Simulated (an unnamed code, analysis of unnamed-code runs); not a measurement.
# N_C-V_Si (−1) in a 64-atom cell of SiC (F-43m), part 2 of 3

Wanted: the geometry of N_C-V_Si at charge −1 in SiC (F-43m), and the states that it brings. We take a cell of 64 host atoms with 1 site emptied and 1 N put on a site of the host.

unnamed code; plane-wave PAW DFT, r2SCAN; relaxation and single points of a defect supercell at fixed charge in a uniform background.

So far: The starting structure; Geometry, r2SCAN.

### 2. Geometry, r2SCAN (continued)

Level of this step: plane-wave PAW DFT, r2SCAN; relaxation of all atoms of a defect supercell at fixed charge in a uniform background (unnamed code).

Step by step:

| step | energy less that of the first step (eV) | largest force component (eV/Å) |
| --- | --- | --- |
| 1 | 0.0000 | 3.3317 |
| 2 | -2.6635 | 1.7068 |
| 3 | -3.5752 | 0.1675 |
| 4 | -3.5734 | 0.1770 |
| 5 | -3.5838 | 0.0271 |
| 6 | -3.5841 | 0.0089 |

Relaxation step 4 was tried and not accepted.

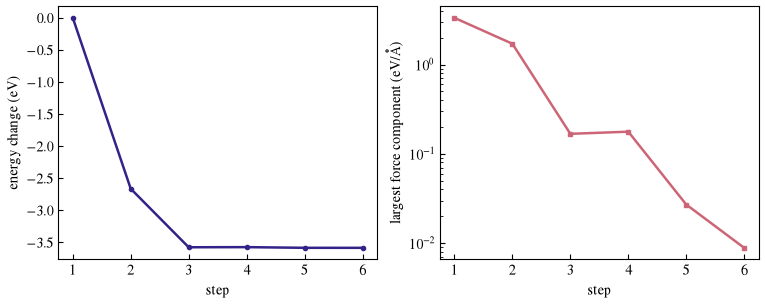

Energy and largest force along the relaxation.

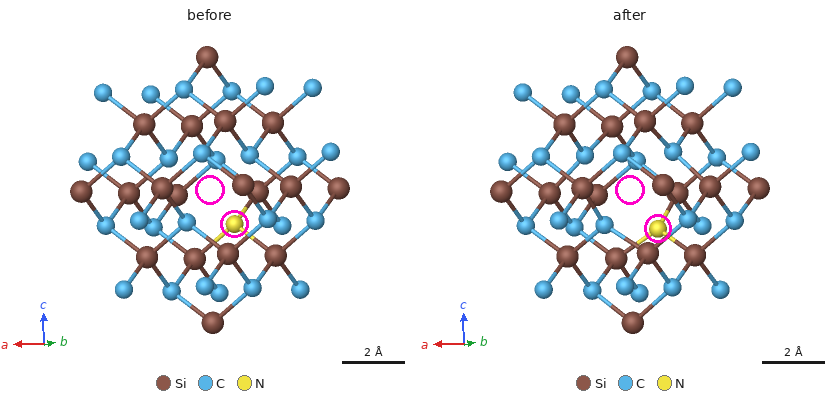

Before and after: the atoms that start within 5 Å of the centre. N8, which moves most, is ringed if it is among them. A ring with no atom in it marks the empty centre.

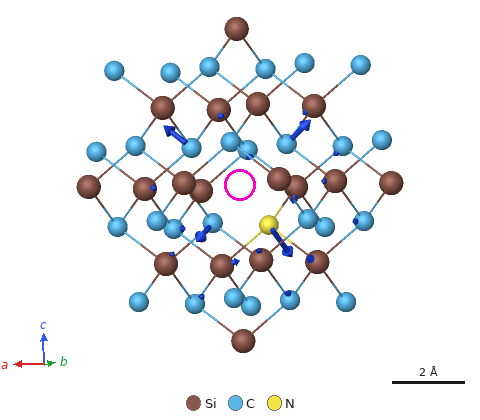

Displacements in the relaxation from the typed sites near the centre, exaggerated, the mean shift taken out; the longest in the cell stands for 0.26 Å. A ring marks the centre wherever it is empty.

The atoms that moved most (Å, from the sites as typed, ahead of the random displacement, the mean shift of all atoms taken out):

| atom | dx | dy | dz | length |
| --- | --- | --- | --- | --- |
| N8 | -0.153 | -0.153 | 0.153 | 0.265 |
| C53 | 0.106 | -0.088 | -0.106 | 0.174 |
| C46 | 0.106 | 0.106 | 0.088 | 0.173 |
| C31 | -0.088 | 0.106 | -0.106 | 0.173 |
| Si19 | 0.014 | 0.013 | 0.047 | 0.050 |
| Si12 | 0.014 | -0.046 | -0.014 | 0.050 |
| Si34 | -0.046 | 0.013 | -0.013 | 0.050 |
| C21 | 0.022 | 0.000 | 0.023 | 0.031 |

The largest force component ends at 0.0089 eV/Å, within the tolerance of 0.01 eV/Å. The energy fell by 3.58 eV, counted from the randomly displaced start.

The atoms nearest to the centre after the run:

| atom | distance (Å) |
| --- | --- |
| C31 | 2.057 |
| C46 | 2.059 |
| C53 | 2.062 |
| N8 | 2.151 |
| Si27 | 3.050 |
| Si42 | 3.051 |
| Si28 | 3.052 |
| Si44 | 3.054 |
| Si50 | 3.055 |
| Si51 | 3.056 |
| Si12 | 3.061 |
| Si19 | 3.062 |
| Si34 | 3.063 |
| Si57 | 3.073 |
| Si58 | 3.074 |
| Si59 | 3.075 |

### 3. Single point on the relaxed structure

The relaxed structure is kept and the sampling changed to a 2×2×2 shifted mesh. This run also reports how far each state near the gap is spread, and the spin density at the nuclei.

The sampling is now a 2×2×2 shifted mesh.

qm1_M2.point/input.yaml

```yaml
crystal:
  checkpoint: "../qm1_M2.relax_smeared.run"
  host: checkpoint
total_charge: -1
basis:
  ecutwfc: 500
  xc_grid: 2
hamiltonian:
  xc: r2scan
kpoints:
  mp_grid: { grid: [2, 2, 2], shift: [0.5, 0.5, 0.5] }
magnetization:
  spin_polarized: true
  initial_magnetization: 2
  spin_locking: { lock_magnetization: hard }
scf:
  occupations: { method: fermi_dirac, width: 0.01 }
  max_iter: 60
output:
  forces: true
  eigenvalues: true
  charged_corrections:
    epsilon: 7.01
    static_epsilon: 10.34
    defect_position: [0.5, 0.5, 0.5]
  eigenstates: { localisation: true }
  populations: true
  efg: {}
  band_densities: [{ bands: [v1, v1] }, { bands: [c1, c1] }]
  write_density: true
  write_potential: true
  volumetric_format: npy
checkpoint:
  read: "../qm1_M2.relax_smeared.run"
  write: "../qm1_M2.point.run"
  compress: false
  write_wavefunctions: false
  write_every: 100000
```

Run with:

```sh
dft run input.yaml --threads 4 --pin off --max-ram 8478MiB --backend cpu --events-out ev --progress --plain --runs-dir out
```

Numbers of over 12 decimals in the logs are rounded to 6 here.

The log of the run:

```text
[...]
Warning: the atoms were moved onto the symmetric positions of the space group found under crystal.symmetry.tolerance 1.0e-5 (fractional; [...]
Warning: at least one further symmetry operation maps every atom of the structure, as the run holds it, onto an atom to within 3.24e-5 (fractional), and is not used: no operation is sought that the atoms, as the run holds them, miss by more than 2.00e-5, [...]
[...]
Warning: checkpoint.read: the run can stay near the saved state's solution: 49 site(s) moved relative to the saved geometry (max |Δs| = 6.811e-6 fractional); [...]
crystal.checkpoint: the structure is that of <dir>, a `relax` run, at its step 6: its result, under r2scan at a charge of -1 e; 63 atoms read, 0 with a starting moment; crystal.structure_sha256 for this input is
[...]
Crystal: 63 atoms, lattice volume = 661.487 Å³
Basis set: ecut = 500 eV, 16831 PW (Γ), exchange–correlation on 128×128×128 points (8 copies of the dense FFT grid, shifted against one another)
Bands: 191, of which v1, the nominal top of the filled ones, is band 127 counted from 1 (126 counted from 0)
Symmetry: 2 space group operations
[...]
k-points: 3 of 8 (time reversal used)
[...]
Starting moments: Σ|m| = 2 μB on 63 of 63 sites; this step starts from the density that it was given
[...]
SCF iter  10: F=-28002.219051 eV  HF=-28002.219051 eV  |F-HF|=8.00e-9  |Δ(HF+E_count)|=   1.87e-8  Δρ=7.51e-7 (↑7.51e-7 ↓7.00e-7)  dr2=1.36e-8  dr2_τ=6.37e-11  dr2_m=3.35e-10  M=2.000 μB ∫|m|=2.279 μB  ethr=2.43e-11  ⟨swp⟩=8.0  Hψ=5777  notcnv=0
SCF 1 converged in 10 iterations: F = -28002.219051 eV  dr2 = 1.36e-8
[...]
this state was not tested for a lower state beside it, because the mixer in use, unlike msr1, does not test its closes by its own steps (another_mixer; see scf.mixing.algorithm and scf.lower_state_search)
SCF converged after 10 iterations
Magnetization: 2.0000 μB (128.0000 up, 126.0000 down)
Absolute magnetization: 2.2824 μB (∫|ρ↑−ρ↓|, with the PAW one-centre terms)
[...]
Per-site moments (μB) at R_I (Å): [(-4.19128265942805e-5, 0.776415), (-0.000503784, 0.776818), (-0.000503784, 0.776818), [... 60 left out ...]
Free energy (F): -28002.219051 eV
[...]
Internal energy: -28002.219051 eV  (E = F + TS)
E sigma→0 (E₀):  -28002.219051 eV
Fermi energy:    10.177752 (↑ 10.629137, ↓ 10.177752) eV
[...]
--- Forces (eV/Å), atoms counted from 1 ---
  atom   1  Si    -0.00302230    -0.00298530     0.00302230
  atom   2  Si    -0.00234234     0.00643301    -0.00606649
  [... 5 atoms left out ...]
  atom   8  N      0.13068495     0.13097934    -0.13068495
  [... 18 atoms left out ...]
  atom  27  Si    -0.06876395     0.07063002    -0.02362608
  atom  28  Si    -0.07010883     0.02373391    -0.07115952
  [... 2 atoms left out ...]
  atom  31  C      0.20563584    -0.11147188     0.11086776
  [... 10 atoms left out ...]
  atom  42  Si     0.02362608     0.07063002     0.06876395
  [... 1 atom left out ...]
  atom  44  Si     0.07115952     0.02373391     0.07010883
  [... 1 atom left out ...]
  atom  46  C     -0.11086776    -0.11147188    -0.20563584
  [... 3 atoms left out ...]
  atom  50  Si     0.02422919    -0.06875892    -0.07036234
  atom  51  Si     0.07036234    -0.06875892    -0.02422919
  [... 1 atom left out ...]
  atom  53  C     -0.11103594     0.20552240     0.11103594
  [... 10 atoms left out ...]
  max |Σ_I F_I| component: 4.96e-3 eV/Å
--- PAW observables at the nuclei: V_zz in 10²¹ V/m², potentials from the cell's mean, atoms counted from 1 ---
  [... 14 lines on atoms farther from the defect left out ...]
  atom   8  N  V_zz =    -5.998555   η = 0.0001   by run symmetry: allowed
            electrostatic potential = -516.988255 V   contact ρ = 1408.931803 e/Å³   contact ρ_s (e/Å³): all electrons -0.050887, valence -0.045040
  [... 36 lines on atoms farther from the defect left out ...]
  atom  27  Si V_zz =    -2.098454   η = 0.2770   by run symmetry: allowed
[...]
atom  28  Si V_zz =    -2.099719   η = 0.2774   by run symmetry: allowed
[...]
atom  31  C  V_zz =    +2.024648   η = 0.0495   by run symmetry: allowed
[...]
atom  42  Si V_zz =    -2.098454   η = 0.2770   by run symmetry: allowed
[...]
atom  44  Si V_zz =    -2.099719   η = 0.2774   by run symmetry: allowed
[...]
atom  46  C  V_zz =    +2.024648   η = 0.0495   by run symmetry: allowed
[...]
atom  50  Si V_zz =    -2.096399   η = 0.2775   by run symmetry: allowed
[...]
atom  51  Si V_zz =    -2.096399   η = 0.2775   by run symmetry: allowed
[...]
atom  53  C  V_zz =    +2.028479   η = 0.0492   by run symmetry: allowed
[...]
--- Charged-cell corrections in eV (Makov–Payne, q = -1.000 e, ε = 7.010 of the electrons, 10.340 with the ions) ---
[...]
E_corr1          = +0.334453  (monopole, q²α_M/2εL)
  F Makov-Payne    = n/a  (the rows are of the electrons' constant alone; dft place-levels tells what screens the charge)
[...]
--- Band table (eV; the first three rows and the last of 6) ---
[...]
[... further k-points left out ...]
--- Löwdin populations: 63 sites ---
  site symbol       q [e]    m [muB]
     0     Si      2.9092    -0.0002
     1     Si      2.9090    -0.0017
  [... 5 atoms left out ...]
     7      N      5.9531     0.0018
  [... 18 atoms left out ...]
    26     Si      2.8989    -0.0173
    27     Si      2.8990    -0.0173
  [... 2 atoms left out ...]
    30      C      4.9094     0.5876
  [... 10 atoms left out ...]
    41     Si      2.8989    -0.0173
  [... 1 atom left out ...]
    43     Si      2.8990    -0.0173
  [... 1 atom left out ...]
    45      C      4.9094     0.5876
  [... 3 atoms left out ...]
    49     Si      2.8990    -0.0174
    50     Si      2.8990    -0.0174
  [... 1 atom left out ...]
    52      C      4.9091     0.5883
  [... 10 atoms left out ...]
  spilling = 0.010811 (of n_electrons = 254.000000)
--- Band densities, each state counted as filled ---
  window                                       electrons  max residual (eV)  cut levels
  bands: [v1, v1]                    1.000000 + 1.000000             3.3e-4           2
  bands: [c1, c1]                    1.000000 + 1.000000             3.3e-4           2
```

Run time: 2.2 min. Hardware: 4 threads of Arm Neoverse V1, shared host; peak memory 3.5 GiB.

In the SCF lines HF is the Harris–Foulkes energy and dr2 the Hartree energy of the density residual, in eV; the loop may stop once dr2 is under the threshold and the program's other checks hold. Hψ counts applications of the Hamiltonian.

Under r2SCAN at a 2×2×2 shifted mesh the largest force component on this structure is 0.21 eV/Å, so it isn't at rest in these settings.

States next to the filling edge at the first k-point, on the run's own zero (eigenstates.tsv). The participation number counts the atoms that a state is spread over, of 63; bands count from 0.

| spin | band | energy (eV) | occupation | participation | largest share on | share |
| --- | --- | --- | --- | --- | --- | --- |
| down | 120 | 8.228 | 1.00 | 36.5 | C13 | 0.07 |
| down | 121 | 8.229 | 1.00 | 7.3 | N8 | 0.34 |
| down | 122 | 8.436 | 1.00 | 43.2 | C29 | 0.04 |
| down | 123 | 8.673 | 1.00 | 43.1 | C61 | 0.04 |
| down | 124 | 8.673 | 1.00 | 43.1 | C60 | 0.04 |
| down | 125 | 9.351 | 1.00 | 9.0 | C31 | 0.19 |
| down | 126 | 10.972 | 0.00 | 5.6 | C31 | 0.29 |
| down | 127 | 10.973 | 0.00 | 5.6 | C53 | 0.39 |
| down | 128 | 11.811 | 0.00 | 58.9 | Si4 | 0.03 |
| down | 129 | 11.812 | 0.00 | 58.9 | Si2 | 0.02 |
| down | 130 | 11.813 | 0.00 | 59.0 | Si1 | 0.02 |
| up | 122 | 8.268 | 1.00 | 7.9 | N8 | 0.32 |
| up | 123 | 8.395 | 1.00 | 43.2 | C29 | 0.04 |
| up | 124 | 8.606 | 1.00 | 41.6 | C61 | 0.05 |
| up | 125 | 8.606 | 1.00 | 41.6 | C60 | 0.05 |
| up | 126 | 9.499 | 1.00 | 6.8 | C53 | 0.34 |
| up | 127 | 9.499 | 1.00 | 6.8 | C31 | 0.26 |
| up | 128 | 11.777 | 0.00 | 58.6 | Si12 | 0.02 |
| up | 129 | 11.787 | 0.00 | 58.6 | Si4 | 0.03 |
| up | 130 | 11.787 | 0.00 | 58.6 | Si2 | 0.02 |
| up | 131 | 13.082 | 0.00 | 56.0 | Si1 | 0.03 |
| up | 132 | 13.189 | 0.00 | 55.9 | Si25 | 0.03 |

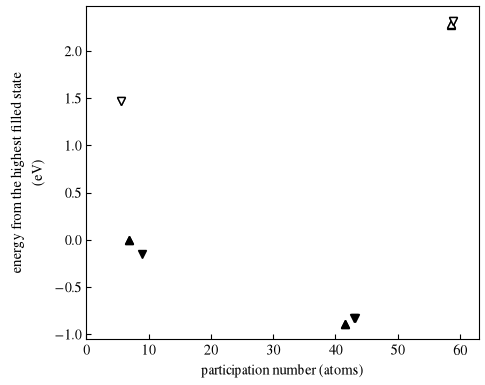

States next to the filling edge at the first k-point: energy against spread. Filled marks are occupied, open marks empty; triangles up and down are the spins.

Under r2SCAN at the first k-point of a 2×2×2 shifted mesh, the highest filled state is spin up, spread over 7 of 63 atoms, and the lowest empty one, 1.47 eV above it, is spin down, spread over 6 of 63 atoms.

Löwdin populations of the atoms near the centre, and their excess over far atoms of the same element, which can also hold differences between inequivalent host sites (the log counts sites from 0):

| atom | distance from the centre (Å) | electrons | excess |
| --- | --- | --- | --- |
| C31 | 2.06 | 4.909 | -0.118 |
| C46 | 2.06 | 4.909 | -0.118 |
| C53 | 2.06 | 4.909 | -0.119 |
| N8 | 2.15 | 5.953 | - |
| Si27 | 3.05 | 2.899 | -0.012 |
| Si42 | 3.05 | 2.899 | -0.012 |
| Si28 | 3.05 | 2.899 | -0.012 |
| Si44 | 3.05 | 2.899 | -0.012 |

The largest moments in the atoms' spheres: C53 0.31, C31 0.31, C46 0.31, C55 0.03, C54 0.03, C47 0.02 μB.

Contact couplings A = (2/3) μ0 ge μB gN μN ρs / (2S h), for each element's most abundant magnetic isotope:

| atom | isotope | distance from the centre (Å) | contact spin density (e/Å³) | A (MHz) |
| --- | --- | --- | --- | --- |
| C31 | 13C | 2.06 | 0.838 | 69.8 |
| C46 | 13C | 2.06 | 0.838 | 69.8 |
| C53 | 13C | 2.06 | 0.838 | 69.8 |
| Si59 | 29Si | 3.08 | -0.210 | 13.8 |
| Si57 | 29Si | 3.07 | -0.210 | 13.8 |
| Si58 | 29Si | 3.07 | -0.210 | 13.8 |
| Si50 | 29Si | 3.05 | -0.170 | 11.2 |
| Si51 | 29Si | 3.06 | -0.170 | 11.2 |
| Si28 | 29Si | 3.05 | -0.170 | 11.2 |
| Si44 | 29Si | 3.05 | -0.170 | 11.2 |

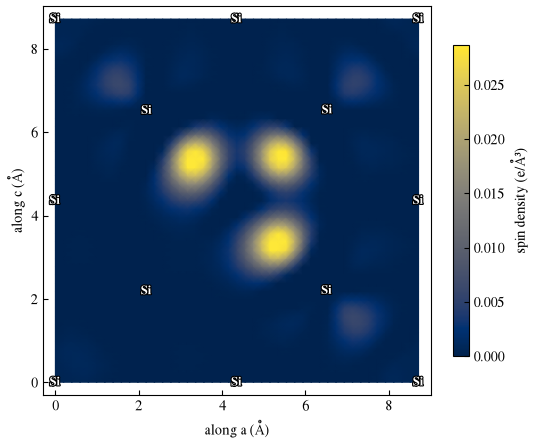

Spin density in the ac plane at fractional y = 0.500, through the centre, with atoms of Si within 0.45 Å of it.

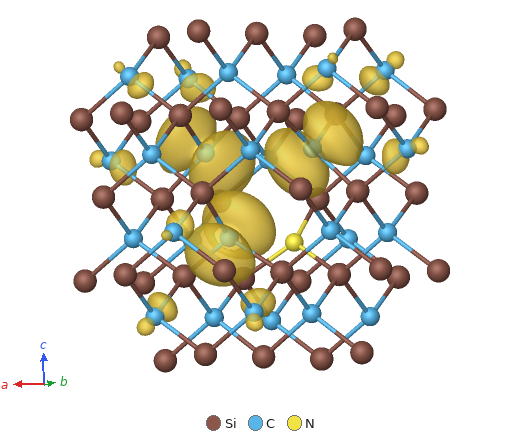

Surface of spin density = 0.019 e/Å³, which holds about 70 % of the integral of its size. Atoms within 5.5 Å of the centre are drawn.

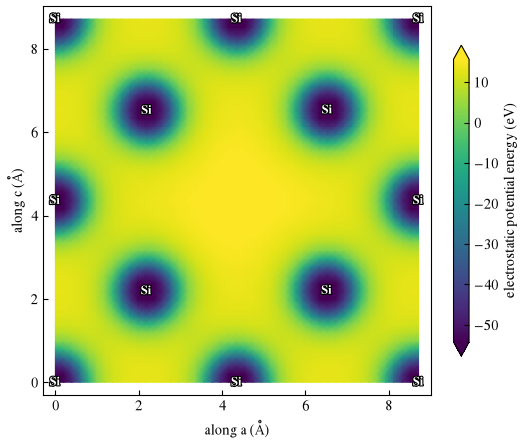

Electrostatic potential energy in the ac plane at fractional y = 0.500, through the centre, with atoms of Si within 0.45 Å of it. With pseudopotentials it is smooth inside the atoms' cores, unlike the true potential.

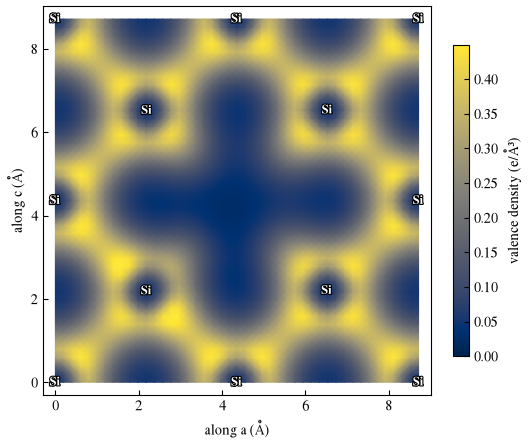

Valence density in the ac plane at fractional y = 0.500, through the centre, with atoms of Si within 0.45 Å of it. It is the smooth field of the valence electrons, not physical close to the nuclei.

[end of part 2 of 3]

[Logs are printed without paths, hosts, clocks, repeated set-up lines and the standing remarks that a program may print on its own settings, such as how far it seeks lower states.]

[Hosts, paths, dates, database ids (printed as entryN), source tags and the programs' standing remarks are cut or masked in the printed files.]

[A defect's name tells the site on which it was built; relaxed atoms can leave that site.]

[For some hosts the program warned that the k-mesh of the response run may be too coarse for force constants and the static dielectric constant; such warnings are not shown here.]
